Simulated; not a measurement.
## Electronic structure of V$_{2}$O$_{5}$ in real space

```
CELL_PARAMETERS angstrom
15.44512 0.00000 0.03674
0.00000 3.56419 0.00000
-3.60491 0.00000 9.49895
ATOMIC_POSITIONS crystal
V 0.11751 0.00000 0.11366
V 0.61751 0.50000 0.11366
V 0.38249 0.50000 0.88634
V 0.88249 0.00000 0.88634
V 0.28923 0.00000 0.41255
V 0.78923 0.50000 0.41255
V 0.33891 0.00000 0.11039
V 0.83891 0.50000 0.11039
V 0.16109 0.50000 0.88961
V 0.66109 0.00000 0.88961
V 0.21077 0.50000 0.58745
V 0.71077 0.00000 0.58745
O 0.18301 0.00000 0.94425
O 0.68301 0.50000 0.94425
O 0.11309 0.00000 0.26710
O 0.61309 0.50000 0.26710
O 0.24433 0.00000 0.57443
O 0.74433 0.50000 0.57443
O 0.36363 0.00000 0.92657
O 0.86363 0.50000 0.92657
O 0.26633 0.00000 0.22217
O 0.76633 0.50000 0.22217
O 0.39690 0.00000 0.47670
O 0.89690 0.50000 0.47670
O 0.43964 0.00000 0.22060
O 0.93964 0.50000 0.22060
O 0.06036 0.50000 0.77940
O 0.56036 0.00000 0.77940
O 0.00000 0.00000 0.00000
O 0.50000 0.50000 0.00000
O 0.10310 0.50000 0.52330
O 0.60310 0.00000 0.52330
O 0.23367 0.50000 0.77783
O 0.73367 0.00000 0.77783
O 0.13637 0.50000 0.07343
O 0.63637 0.00000 0.07343
O 0.25567 0.50000 0.42557
O 0.75567 0.00000 0.42557
O 0.38691 0.50000 0.73290
O 0.88691 0.00000 0.73290
O 0.31699 0.50000 0.05575
O 0.81699 0.00000 0.05575
```

Space group C2/m; a structure from a database of computed crystals, not necessarily the ambient phase; computed without spin polarisation.

Theory: DFT PBEsol, scalar-relativistic, plane waves, PAW.

In a PAW calculation such maps are meaningful between the atoms, not at the nuclei.

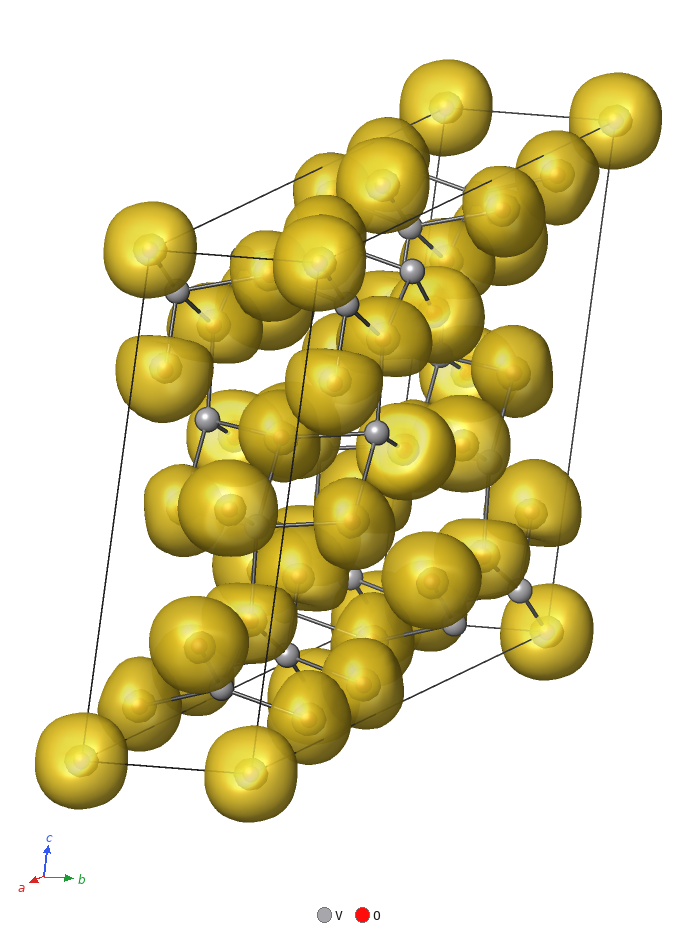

Figure 1. Isosurface of the electron localisation function at 0.65 (yellow), seen slightly off an axis. Only the valence region is drawn (cores and ρ < 0.01 e/Å³ removed). Sticks mark near contacts.

What do the ELF domains correspond to?

Answer. At this value the surface marks out 30 regions wrapped around O (the valence shell of each), counted in one cell of 42 atoms. Any copies at cell faces, edges or corners count once. Profiles from the grid: V–O (1.56 Å): the ELF peaks at about 0.75 in the valence shell of O, 0.5 Å from its nucleus, and is about 0.35 at the midpoint. V–O (1.77 Å): the ELF peaks at about 0.80 in the valence shell of O, 0.6 Å from its nucleus, and is about 0.25 at the midpoint (no localised pair shows between them).

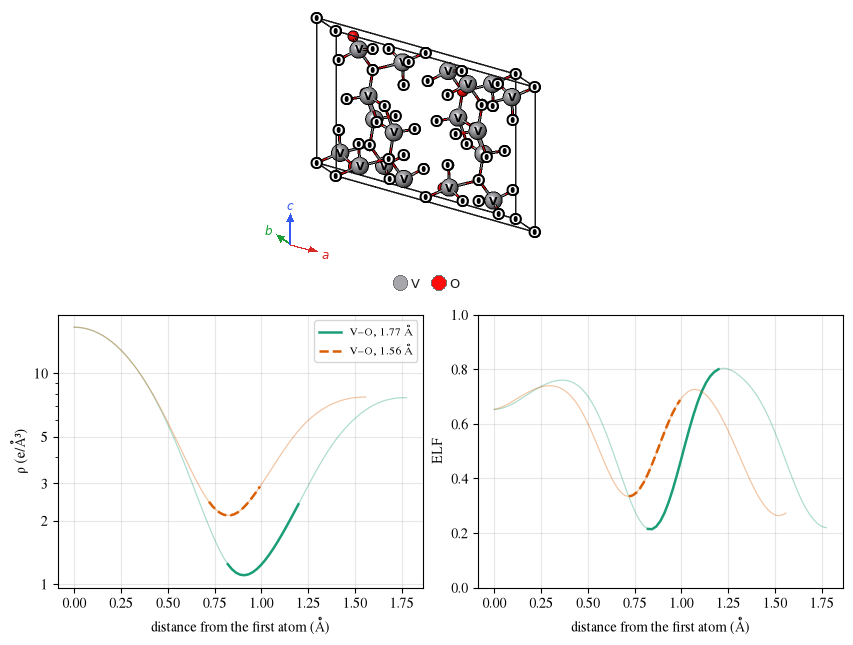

Figure 2. Valence electron density and ELF along straight lines between neighbouring atoms. Thin, pale parts lie inside the atomic spheres. The structure is drawn too.

What can be read from the curves?

Answer. V–O (1.77 Å): ρ is about 1.1 e/Å³ halfway; the ELF peaks at about 0.80 in the valence shell of O, 0.6 Å from its nucleus, and is about 0.25 at the midpoint; no localised pair shows between them.
V–O (1.56 Å): ρ at the midpoint is about 2.2 e/Å³; the ELF peaks at about 0.75 in the valence shell of O, 0.5 Å from its nucleus, and is about 0.35 at the midpoint.

Metal or insulator at this level of theory?

Answer. It is gapped, with a Kohn–Sham gap of 1.5 eV on the k-point mesh (the band edges may lie off the mesh, which would make the gap smaller).

Cost: the PBEsol cell relaxation behind this (21 atoms in its input) needed 3.2 min (wall time) on 4 threads of Intel Xeon Platinum 8488C (Sapphire Rapids), with a peak memory of 1.9 GiB. Launch command: `dft run input.yaml --threads 4 --pin off --max-ram 10240MiB --backend cpu --events-out ev --progress --plain --runs-dir out`. The host was shared with other jobs. The program was a development build.
